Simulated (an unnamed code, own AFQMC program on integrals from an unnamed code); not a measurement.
# Be₂H₂ (singlet): quantum Monte Carlo beside coupled cluster at scale of all distances = 1.000, cc-pVDZ

How near does AFQMC come to the top of the ladder for Be₂H₂ (singlet)?

The runs use the unnamed code, Gaussian basis, and an in-house AFQMC program on its integrals; all values are calculated; cc-pVDZ, frozen cores.

To be run: Full CI; PBE (unrestricted); r2SCAN (unrestricted); PBE0 (unrestricted); B3LYP (unrestricted); wB97M-V (unrestricted); B2PLYP (unrestricted); CCSD(T) on RHF; Full CI; CCSDT(Q) on RHF; Phaseless AFQMC, CISD trial on RHF; Phaseless AFQMC, single-determinant trial on RHF; Free-projection AFQMC, CISD trial on RHF; UHF.

2 further runs of the same task are left out: 2 that didn't finish.

**1. The geometry**

The geometry derives from a PBE0/def2-TZVP stationary point (not a proven minimum). All distances are scaled together.

4 atoms, charge 0, spin multiplicity 1.

Atoms are counted from 1 here; the program's logs count them from 0.

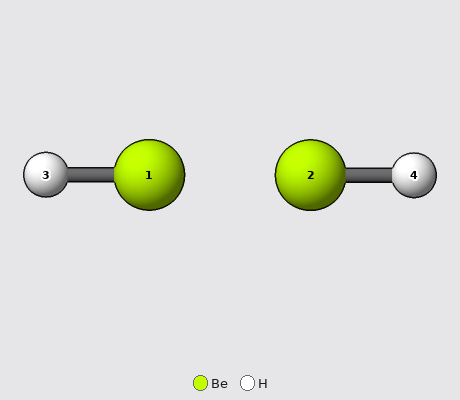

The geometry (beryllium green, hydrogen white); atoms are numbered from 1 in the order of the file.

**2. Full CI**

The input, in.yaml:

```yaml
crystal:
  periodic: [false, false, false]
  atoms:
    - {symbol: Be, position_ang: [0.000000, 0.000000, 1.052730]}
    - {symbol: Be, position_ang: [0.000000, 0.000000, -1.052730]}
    - {symbol: H, position_ang: [0.000000, 0.000000, 2.400248]}
    - {symbol: H, position_ang: [0.000000, 0.000000, -2.400248]}
basis:
  gaussian: {orbitals: cc-pVDZ}
correlation: {method: fci, electrons: outside_noble_gas}
```

The run is started by

```bash
dft run in.yaml --threads 1 --pin off --events-out ev --progress --plain --max-ram 1382MiB
```

The program printed:

```text
Functional definition: HF
  name "HF"
  cite "Fock, Z. Phys. 61, 126 (1930) doi:10.1007/BF01340294"
  parent pbe
  exchange = exact_x
  correlation = 0
650 factors; integrals over basis functions are off by at most 2.1e-7 eV
mean field evaluation 1: about -825.8235 eV, gradient 1.1e1 eV
mean field evaluation 2: about -825.8800 eV, gradient 1.1e1 eV
mean field evaluation 4: about -826.7374 eV, gradient 3.1e-1 eV
mean field evaluation 8: about -826.7378 eV, gradient 2.1e-3 eV
mean field -826.73780678 eV, -30.3820540163 hartree, gradient 1.9e-6 eV, S^2 0.000000; 0 other end points of the search recorded, 0 dependent functions left out
2 core orbitals not correlated: weight in the atoms' cores, before any rotation towards them, 1.000 or more for the frozen orbitals, at most 0.000 for the correlated occupied ones
reference -826.73780678 eV, -30.3820540163 hartree; 3, 3 occupied and 33, 33 virtual orbitals, 650 factors
state -829.69153003 eV, -30.4906013433 hartree
Total energy: -829.69153003 eV, -30.4906013433 hartree
```

It took 27 s on 1 thread of Arm Neoverse V2, shared host; peak memory 0.63 GiB.

From the report: 6,412,900 determinants, symmetry Ag.

**3. PBE (unrestricted)**

in.yaml: that of step 2 with these lines changed.

```diff
@@ -9,2 +9,4 @@
   gaussian: {orbitals: cc-pVDZ}
-correlation: {method: fci, electrons: outside_noble_gas}
+magnetization: {spin_polarized: true, initial_magnetization: 0}
+hamiltonian: {xc: {name: PBE}}
+output: {orbitals: {seedname: orbitals}}
```

Launched as before.

The program printed:

```text
Functional definition: PBE
  name "PBE"
  cite "Perdew, Burke & Ernzerhof, Phys. Rev. Lett. 77, 3865 (1996) doi:10.1103/PhysRevLett.77.3865"
  parent pbe
  parameter kappa = 0.804
  parameter beta = 0.06672455060314922
  exchange = pbe_x(kappa = kappa, mu = beta*pi^2/3)
  correlation = pbe_c(beta = beta)
392 factors; their error is unknown
mean field evaluation 1: about -830.0711 eV, gradient 9.6e0 eV
mean field evaluation 2: about -830.7082 eV, gradient 4.8e0 eV
mean field evaluation 4: about -830.9517 eV, gradient 5.2e-2 eV
mean field evaluation 8: about -830.9228 eV, gradient 8.6e-4 eV
mean field -830.92278380 eV, -30.5358490848 hartree, gradient 2.0e-5 eV, S^2 0.000000; 0 other end points of the search recorded, 0 dependent functions left out
reference -830.92282562 eV, -30.5358506218 hartree; 5, 5 occupied and 33, 33 virtual orbitals, 392 factors
Total energy: -830.92282562 eV, -30.5358506218 hartree
```

It took 0.48 s on 1 thread of Arm Neoverse V2, shared host.

From the report: ⟨S²⟩ of the determinant 0.000 (pure singlet: 0.00).

**4. r2SCAN (unrestricted)**

in.yaml: that of step 3 with these lines changed.

```diff
@@ -10,3 +10,2 @@
 magnetization: {spin_polarized: true, initial_magnetization: 0}
-hamiltonian: {xc: {name: PBE}}
-output: {orbitals: {seedname: orbitals}}
+hamiltonian: {xc: {name: r2SCAN}}
```

Launched as before.

The program printed:

```text
Functional definition: r2SCAN
  name "r2SCAN"
  cite "Furness, Kaplan, Ning, Perdew & Sun, J. Phys. Chem. Lett. 11, 8208 (2020) doi:10.1021/acs.jpclett.0c02405"
  cite "Furness, Kaplan, Ning, Perdew & Sun, J. Phys. Chem. Lett. 11, 9248 (2020) doi:10.1021/acs.jpclett.0c03077"
  parent r2scan
  parameter k0 = 0.174
  parameter k1 = 0.065
  parameter a1 = 4.9479
  exchange = r2scan_x(k0 = k0, k1 = k1, a1 = a1)
  correlation = r2scan_c
392 factors; their error is unknown
mean field evaluation 1: about -831.7151 eV, gradient 8.0e0 eV
mean field evaluation 2: about -832.1975 eV, gradient 3.1e0 eV
mean field evaluation 4: about -832.2919 eV, gradient 2.7e-2 eV
mean field evaluation 8: about -832.2614 eV, gradient 5.2e-4 eV
mean field -832.26138721 eV, -30.5850418529 hartree, gradient 3.9e-5 eV, S^2 0.000000; 1 other end points of the search recorded, 0 dependent functions left out
reference -832.26140373 eV, -30.5850424600 hartree; 5, 5 occupied and 33, 33 virtual orbitals, 392 factors
Total energy: -832.26140373 eV, -30.5850424600 hartree
```

Wall time 1.2 s (1 thread of Arm Neoverse V2, shared host).

From the report: ⟨S²⟩ of the determinant 0.000 (pure singlet: 0.00).

**5. PBE0 (unrestricted)**

in.yaml: that of step 4 with these lines changed.

```diff
@@ -10,2 +10,3 @@
 magnetization: {spin_polarized: true, initial_magnetization: 0}
-hamiltonian: {xc: {name: r2SCAN}}
+hamiltonian: {xc: {name: PBE0}}
+output: {orbitals: {seedname: orbitals}}
```

The command is unchanged.

The program printed:

```text
Functional definition: PBE0
  name "PBE0"
  cite "Adamo & Barone, J. Chem. Phys. 110, 6158 (1999) doi:10.1063/1.478522"
  cite "Perdew, Burke & Ernzerhof, Phys. Rev. Lett. 77, 3865 (1996) doi:10.1103/PhysRevLett.77.3865"
  parent pbe
  parameter a = 0.25
  parameter kappa = 0.804
  parameter beta = 0.06672455060314922
  exchange = (1 - a)*pbe_x(kappa = kappa, mu = beta*pi^2/3) + a*exact_x
  correlation = pbe_c(beta = beta)
392 factors; their error is unknown
mean field evaluation 1: about -831.1038 eV, gradient 6.7e0 eV
mean field evaluation 2: about -831.4577 eV, gradient 1.8e0 eV
mean field evaluation 4: about -831.4926 eV, gradient 2.5e-2 eV
mean field evaluation 8: about -831.4667 eV, gradient 1.9e-4 eV
mean field -831.46668684 eV, -30.5558371531 hartree, gradient 1.7e-5 eV, S^2 0.000000; 1 other end points of the search recorded, 0 dependent functions left out
reference -831.46671846 eV, -30.5558383152 hartree; 5, 5 occupied and 33, 33 virtual orbitals, 392 factors
Total energy: -831.46671846 eV, -30.5558383152 hartree
```

Run time: 0.51 s. Hardware: 1 thread of Arm Neoverse V2, shared host.

From the report: ⟨S²⟩ of the determinant 0.000 (pure singlet: 0.00).

**6. B3LYP (unrestricted)**

in.yaml: that of step 5 with these lines changed.

```diff
@@ -10,3 +10,2 @@
 magnetization: {spin_polarized: true, initial_magnetization: 0}
-hamiltonian: {xc: {name: PBE0}}
-output: {orbitals: {seedname: orbitals}}
+hamiltonian: {xc: {name: B3LYP}}
```

Same command.

The program printed:

```text
Functional definition: B3LYP
  name "B3LYP"
  cite "Stephens, Devlin, Chabalowski & Frisch, J. Phys. Chem. 98, 11623 (1994) doi:10.1021/j100096a001"
  cite "Becke, Phys. Rev. A 38, 3098 (1988) doi:10.1103/PhysRevA.38.3098"
  cite "Lee, Yang & Parr, Phys. Rev. B 37, 785 (1988) doi:10.1103/PhysRevB.37.785"
  cite "Vosko, Wilk & Nusair, Can. J. Phys. 58, 1200 (1980) doi:10.1139/p80-159"
  parameter a0 = 0.2
  parameter ax = 0.72
  parameter ac = 0.81
  exchange = (1 - a0 - ax)*slater_x + ax*b88_x + a0*exact_x
  correlation = (1 - ac)*vwn_rpa_c + ac*lyp_c
392 factors; their error is unknown
mean field evaluation 1: about -833.1552 eV, gradient 7.9e0 eV
mean field evaluation 2: about -833.6360 eV, gradient 2.6e0 eV
mean field evaluation 4: about -833.7031 eV, gradient 3.6e-2 eV
mean field evaluation 8: about -833.6763 eV, gradient 2.9e-4 eV
mean field -833.67631119 eV, -30.6370393503 hartree, gradient 1.4e-5 eV, S^2 0.000000; 0 other end points of the search recorded, 0 dependent functions left out
reference -833.67654921 eV, -30.6370480971 hartree; 5, 5 occupied and 33, 33 virtual orbitals, 392 factors
Total energy: -833.67654921 eV, -30.6370480971 hartree
```

It took 0.54 s on 1 thread of Arm Neoverse V2, shared host.

From the report: ⟨S²⟩ of the determinant 0.000 (pure singlet: 0.00).

**7. wB97M-V (unrestricted)**

in.yaml: that of step 6 with these lines changed.

```diff
@@ -10,2 +10,3 @@
 magnetization: {spin_polarized: true, initial_magnetization: 0}
-hamiltonian: {xc: {name: B3LYP}}
+hamiltonian: {xc: {name: wB97M-V}}
+output: {orbitals: {seedname: orbitals}}
```

The command is unchanged.

The program printed:

```text
Functional definition: wB97M-V
  name "wB97M-V"
  cite "Mardirossian & Head-Gordon, J. Chem. Phys. 144, 214110 (2016) doi:10.1063/1.4952647"
  cite "Becke, J. Chem. Phys. 107, 8554 (1997) doi:10.1063/1.475007"
  cite "Vydrov & Van Voorhis, J. Chem. Phys. 133, 244103 (2010) doi:10.1063/1.3521275"
  # Of w^i u^j: cxij and so on, Table III.
  parameter omega = 0.3/bohr
  parameter cx = 0.15
  parameter cx01 = 1.007
  parameter cx10 = 0.259
  parameter css00 = 0.443
  parameter css04 = -1.437
  parameter css10 = -4.535
  parameter css20 = -3.390
  parameter css43 = 4.278
  parameter cos00 = 1.000
  parameter cos10 = 1.358
  parameter cos20 = 2.924
  parameter cos21 = -8.812
  parameter cos60 = -1.390
  parameter cos61 = 9.142
  parameter b = 6.0
  parameter c = 0.01
  gx(w, u) = 1 - cx + cx01*u + cx10*w
  gss(w, u) = css00 + css04*u^4 + css10*w + css20*w^2 + css43*w^4*u^3
  gos(w, u) = cos00 + cos10*w + (cos20 + cos21*u)*w^2 + (cos60 + cos61*u)*w^6
  exchange = spin_sum(e_x_unif_sr(omega)*gx(b97_w, b97_u_x)) + cx*exact_x_sr(omega) + exact_x_lr(omega)
  correlation = spin_sum(e_c_pw_mod_same_spin*gss(b97_w, b97_u_same))
      + integral(e_c_pw_mod_opposite_spin*gos(b97_w_opposite, b97_u_opposite)) + vv10(b, c)
392 factors; their error is unknown
154 factors; integrals over basis functions are off by at most 2.4e-5 eV
mean field evaluation 1: about -831.8139 eV, gradient 6.7e0 eV
mean field evaluation 2: about -832.2763 eV, gradient 1.4e0 eV
mean field evaluation 4: about -832.3032 eV, gradient 3.6e-1 eV
mean field evaluation 8: about -832.2778 eV, gradient 1.5e-3 eV
mean field -832.27783513 eV, -30.5856463028 hartree, gradient 5.2e-5 eV, S^2 0.000000; 0 other end points of the search recorded, 0 dependent functions left out
reference -832.27788367 eV, -30.5856480865 hartree; 5, 5 occupied and 33, 33 virtual orbitals, 392 factors
Total energy: -832.27788367 eV, -30.5856480865 hartree
```

Run time: 2.1 s. Hardware: 1 thread of Arm Neoverse V2, shared host.

From the report: ⟨S²⟩ of the determinant 0.000 (pure singlet: 0.00).

**8. B2PLYP (unrestricted)**

in.yaml: that of step 7 with these lines changed.

```diff
@@ -10,3 +10,3 @@
 magnetization: {spin_polarized: true, initial_magnetization: 0}
-hamiltonian: {xc: {name: wB97M-V}}
-output: {orbitals: {seedname: orbitals}}
+hamiltonian: {xc: {name: B2PLYP}}
+correlation: {electrons: outside_noble_gas}
```

Same command.

The program printed:

```text
Functional definition: B2PLYP
  name "B2PLYP"
  cite "Grimme, J. Chem. Phys. 124, 034108 (2006) doi:10.1063/1.2148954"
  cite "Becke, Phys. Rev. A 38, 3098 (1988) doi:10.1103/PhysRevA.38.3098"
  cite "Lee, Yang & Parr, Phys. Rev. B 37, 785 (1988) doi:10.1103/PhysRevB.37.785"
  parameter a = 0.53
  parameter c = 0.27
  exchange = (1 - a)*b88_x + a*exact_x
  correlation = (1 - c)*lyp_c + c*(mp2_os + mp2_ss)
344 factors; integrals over basis functions are off by at most 1.4e-3 eV
mean field evaluation 1: about -830.7749 eV, gradient 6.0e0 eV
mean field evaluation 2: about -830.8122 eV, gradient 6.1e0 eV
mean field evaluation 4: about -831.2155 eV, gradient 2.1e-1 eV
mean field evaluation 8: about -831.2154 eV, gradient 7.7e-4 eV
mean field -831.21535098 eV, -30.5466007304 hartree, gradient 4.3e-6 eV, S^2 0.000000; 0 other end points of the search recorded, 0 dependent functions left out
2 core orbitals not correlated: weight in the atoms' cores, before any rotation towards them, 1.000 or more for the frozen orbitals, at most 0.000 for the correlated occupied ones
reference -831.21550185 eV, -30.5466062750 hartree; 3, 3 occupied and 33, 33 virtual orbitals, 344 factors
second order -2.68027497 eV of doubles, -0.00000000 eV of singles
Total energy: -831.93917610 eV, -30.5732008129 hartree
```

Run time: 0.6 s. Hardware: 1 thread of Arm Neoverse V2, shared host.

From the report: ⟨S²⟩ of the determinant 0.000 (pure singlet: 0.00).

**9. CCSD(T) on RHF**

in.yaml: that of step 8 with these lines changed.

```diff
@@ -9,4 +9,3 @@
   gaussian: {orbitals: cc-pVDZ}
-magnetization: {spin_polarized: true, initial_magnetization: 0}
-hamiltonian: {xc: {name: B2PLYP}}
-correlation: {electrons: outside_noble_gas}
+magnetization: {spin_polarized: false}
+correlation: {method: ccsd_t, electrons: outside_noble_gas, hamiltonian_folder: ham}
```

Launched as before.

The program printed:

```text
Functional definition: HF
  name "HF"
  cite "Fock, Z. Phys. 61, 126 (1930) doi:10.1007/BF01340294"
  parent pbe
  exchange = exact_x
  correlation = 0
344 factors; integrals over basis functions are off by at most 1.4e-3 eV
mean field evaluation 1: about -825.8117 eV, gradient 1.1e1 eV
mean field evaluation 2: about -825.8746 eV, gradient 1.1e1 eV
mean field evaluation 4: about -826.7386 eV, gradient 3.1e-1 eV
mean field evaluation 8: about -826.7378 eV, gradient 2.2e-3 eV
mean field evaluation 16: about -826.7356 eV, gradient 5.9e-1 eV
mean field -826.73775492 eV, -30.3820521105 hartree, gradient 2.0e-6 eV, S^2 0.000000; 0 other end points of the search recorded, 0 dependent functions left out
2 core orbitals not correlated: weight in the atoms' cores, before any rotation towards them, 1.000 or more for the frozen orbitals, at most 0.000 for the correlated occupied ones
reference -826.73775492 eV, -30.3820521105 hartree; 3, 3 occupied and 33, 33 virtual orbitals, 344 factors
second order -2.13714438 eV of doubles, -0.00000000 eV of singles
cycle   1  -2.66305042 eV  change   -5.3e-1 eV  update   6.2e-2
cycle   2  -2.89736698 eV  change   -2.3e-1 eV  update   2.5e-2
cycle   3  -2.90124462 eV  change   -3.9e-3 eV  update   6.3e-3
cycle   4  -2.90235257 eV  change   -1.1e-3 eV  update   1.4e-3
cycle   5  -2.90231219 eV  change    4.0e-5 eV  update   4.4e-4
cycle   6  -2.90213467 eV  change    1.8e-4 eV  update   1.2e-4
cycle   7  -2.90217504 eV  change   -4.0e-5 eV  update   3.8e-5
cycle   8  -2.90219727 eV  change   -2.2e-5 eV  update   1.3e-5
cycle   9  -2.90218786 eV  change    9.4e-6 eV  update   4.0e-6
cycle  10  -2.90218819 eV  change   -3.2e-7 eV  update   1.6e-6
perturbative correction -0.03725306 eV, -0.0013690249 hartree
Total energy: -829.67719617 eV, -30.4900745840 hartree
```

Run time: 0.18 s. Hardware: 1 thread of Arm Neoverse V2, shared host.

From the report: correlation -2.9394 eV; T1 0.007; largest double amplitude 0.06.

This run also writes the integrals to the folder ham.

**10. Full CI**

The input, in.yaml:

```yaml
hamiltonian:
  integrals:
    folder: ../ham
correlation: {method: fci}
```

The command is unchanged.

The program printed:

```text
Functional definition: HF
  name "HF"
  cite "Fock, Z. Phys. 61, 126 (1930) doi:10.1007/BF01340294"
  parent pbe
  exchange = exact_x
  correlation = 0
reference -826.73775492 eV, -30.3820521105 hartree; 3, 3 occupied and 33, 33 virtual orbitals, 344 factors
state -829.69147016 eV, -30.4905991435 hartree
Total energy: -829.69147016 eV, -30.4905991435 hartree
```

It took 27 s on 1 thread of Arm Neoverse V2, shared host; peak memory 0.62 GiB.

From the report: 6,412,900 determinants.

**11. CCSDT(Q) on RHF**

The input, in.yaml:

```yaml
crystal:
  periodic: [false, false, false]
  atoms:
    - {symbol: Be, position_ang: [0.000000, 0.000000, 1.052730]}
    - {symbol: Be, position_ang: [0.000000, 0.000000, -1.052730]}
    - {symbol: H, position_ang: [0.000000, 0.000000, 2.400248]}
    - {symbol: H, position_ang: [0.000000, 0.000000, -2.400248]}
basis:
  gaussian: {orbitals: cc-pVDZ}
magnetization: {spin_polarized: false}
correlation: {method: ccsdt_q, electrons: outside_noble_gas}
```

Launched as before.

The program printed:

```text
Functional definition: HF
  name "HF"
  cite "Fock, Z. Phys. 61, 126 (1930) doi:10.1007/BF01340294"
  parent pbe
  exchange = exact_x
  correlation = 0
650 factors; integrals over basis functions are off by at most 2.1e-7 eV
mean field evaluation 1: about -825.8235 eV, gradient 1.1e1 eV
mean field evaluation 2: about -825.8800 eV, gradient 1.1e1 eV
mean field evaluation 4: about -826.7374 eV, gradient 3.1e-1 eV
mean field evaluation 8: about -826.7378 eV, gradient 2.1e-3 eV
mean field evaluation 16: about -826.7357 eV, gradient 5.8e-1 eV
mean field -826.73780678 eV, -30.3820540163 hartree, gradient 1.9e-6 eV, S^2 0.000000; 0 other end points of the search recorded, 0 dependent functions left out
2 core orbitals not correlated: weight in the atoms' cores, before any rotation towards them, 1.000 or more for the frozen orbitals, at most 0.000 for the correlated occupied ones
reference -826.73780678 eV, -30.3820540163 hartree; 3, 3 occupied and 33, 33 virtual orbitals, 650 factors
second order -2.13717717 eV of doubles, -0.00000000 eV of singles
cycle   1  -2.66305810 eV  change   -5.3e-1 eV  update   6.4e-2
cycle   2  -2.93902946 eV  change   -2.8e-1 eV  update   2.8e-2
cycle   3  -2.95024754 eV  change   -1.1e-2 eV  update   7.5e-3
cycle   4  -2.95272285 eV  change   -2.5e-3 eV  update   2.1e-3
cycle   5  -2.95231790 eV  change    4.0e-4 eV  update   7.3e-4
cycle   6  -2.95202646 eV  change    2.9e-4 eV  update   3.0e-4
cycle   7  -2.95206399 eV  change   -3.8e-5 eV  update   1.1e-4
cycle   8  -2.95211769 eV  change   -5.4e-5 eV  update   3.6e-5
cycle   9  -2.95211140 eV  change    6.3e-6 eV  update   1.3e-5
cycle  10  -2.95210678 eV  change    4.6e-6 eV  update   4.5e-6
cycle  11  -2.95210678 eV  change    7.6e-9 eV  update   1.7e-6
cycle  12  -2.95210705 eV  change   -2.8e-7 eV  update   7.4e-7
perturbative correction -0.00120170 eV, -0.0000441617 hartree
Total energy: -829.69111554 eV, -30.4905861111 hartree
```

Wall time 1.1 s (1 thread of Arm Neoverse V2, shared host).

From the report: correlation -2.9533 eV; T1 0.008; largest double amplitude 0.06.

**12. Phaseless AFQMC, CISD trial on RHF**

It reads the integrals that the CCSD(T) run on this determinant wrote.

The run is started by

```bash
afqmc ham --method phaseless --trial cisd --walkers 80 --populations 1 --least-time 40 --time-step 0.005 --steps-per-block 50 --equilibration-blocks 28 --max-blocks 300 --target-error 0.00029 --factor-cut 1e-05 --seed 580 --release-times 0.24,0.51,0.99,1.62,2.4 --release-step 0.03 --release-every 4 --taylor-order 6
```

The program printed:

```text
orbitals 36  electrons 3 3  factors 270 of 344
reference energy -30.38205211 Eh
CCSD correlation -0.10665331 Eh in 10 cycles, weight of the determinant in the CISD state 0.9165
energy of the start -30.488705 Eh
 block  time / (1/Eh)  mean weight  energy / Eh
     1     0.250  0.9993  -30.487849
     2     0.500  0.9994  -30.488038
     3     0.750  0.9992  -30.488281
     4     1.000  1.0001  -30.488855
     5     1.250  1.0008  -30.488670
     6     1.500  0.9995  -30.489422
     7     1.750  1.0005  -30.489652
     8     2.000  0.9997  -30.490949
     9     2.250  0.9995  -30.489657
    10     2.500  0.9995  -30.491114
    13     3.250  0.9997  -30.489563
    17     4.250  0.9994  -30.491292
    21     5.250  1.0005  -30.489871
    25     6.250  1.0018  -30.490208
    29     7.250  1.0000  -30.490597
    33     8.250  1.0002  -30.489836
    37     9.250  0.9999  -30.489774
    41    10.250  0.9999  -30.491146
    45    11.250  0.9982  -30.491417
    49    12.250  1.0003  -30.489029
    53    13.250  1.0006  -30.489892
    57    14.250  1.0005  -30.489534
    61    15.250  0.9995  -30.488804
    65    16.250  0.9995  -30.489150
    69    17.250  1.0000  -30.488532
    73    18.250  1.0013  -30.490297
    77    19.250  1.0006  -30.492509
    81    20.250  1.0006  -30.493710
    85    21.250  0.9988  -30.490036
    89    22.250  0.9998  -30.489894
    93    23.250  1.0002  -30.490322
    97    24.250  1.0006  -30.492157
   101    25.250  1.0022  -30.491617
   105    26.250  1.0007  -30.490046
   109    27.250  0.9999  -30.490424
   113    28.250  1.0006  -30.489318
   117    29.250  1.0013  -30.490293
   121    30.250  0.9998  -30.492741
   125    31.250  0.9977  -30.490574
   129    32.250  1.0002  -30.492012
   133    33.250  1.0011  -30.491280
   137    34.250  1.0016  -30.491491
   141    35.250  1.0005  -30.489016
   145    36.250  1.0000  -30.490326
   149    37.250  0.9993  -30.489377
   153    38.250  1.0002  -30.489478
   157    39.250  1.0009  -30.489997
   161    40.250  1.0014  -30.491217
   165    41.250  0.9991  -30.490020
   169    42.250  1.0003  -30.491024
   173    43.250  0.9995  -30.491246
   177    44.250  0.9987  -30.491043
   181    45.250  1.0008  -30.490794
   185    46.250  1.0000  -30.489310
blocks merged  error / Eh  count
     1  0.000089  160
     2  0.000114  80
     4  0.000147  40
     8  0.000193  20
    16  0.000194  10
released: time / (1/Eh)  energy / Eh  error  mean overlap
  0.24  -30.490439  0.000158  0.9977
  0.51  -30.490435  0.000152  1.0052
  0.99  -30.490655  0.000141  1.0057
  1.62  -30.490562  0.000140  1.0150
  2.40  -30.490465  0.000175  1.0047
energy -30.490419 +/- 0.000193 Eh
```

Energy -829.6866 ± 0.0053 eV. The run doesn't count as converged. Caveats: constraint bias not in the error; error not settled.

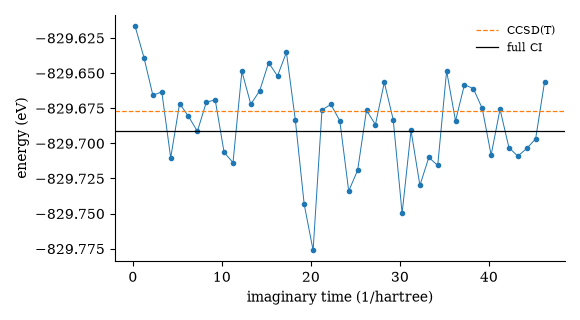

Block energies along the walk.

(Continued in part 2 of 2.)
